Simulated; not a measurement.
# Band structure of AlN under strain

AlN in the hexagonal space group P6₃mc; a = 3.113 Å and c = 4.981 Å. An LDA calculation by the program (a plane-wave cutoff of 420 eV and 9 × 9 × 4 k-points). Changes of the cell edges count from the unstrained cell. Each panel has its zero at its own valence-band top.

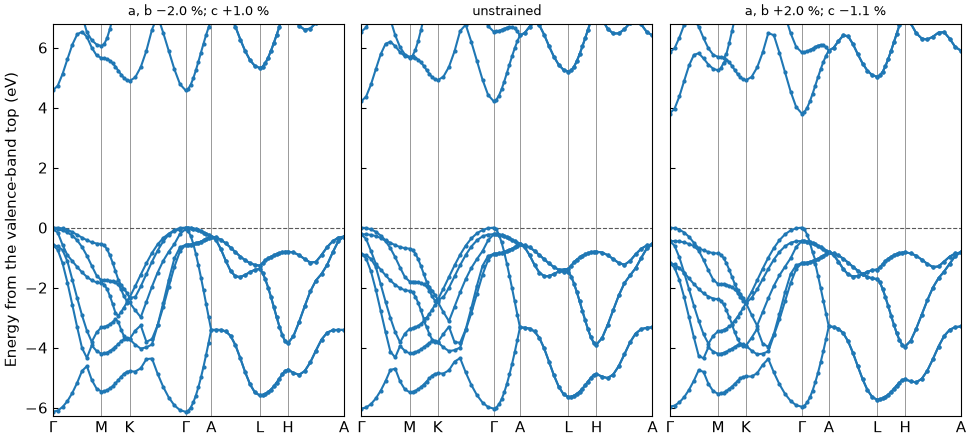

```
                 cell  gap on the path (eV)  smallest vertical gap (eV)  valence top  conduction bottom
a, b −2.0 %; c +1.0 %                  4.57                        4.57            Γ                  Γ
           unstrained                  4.21                        4.21            Γ                  Γ
a, b +2.0 %; c −1.1 %                  3.80                        3.80            Γ                  Γ
```

The gap on this path is largest at a, b −2.0 %; c +1.0 %, 4.57 eV, and smallest at a, b +2.0 %; c −1.1 %, 3.80 eV. LDA as a rule gives too small a gap, so the measured one is probably larger.

Wall times of the underlying runs (SCF and bands, LDA, AlN, 4 atoms, k-mesh 9×9×4, cutoff 420 eV): 3 runs, 1.5 to 1.8 s each, on 1 × NVIDIA GB200 (shared by up to 2 runs) with 16 threads of Arm Neoverse V2, shared host.
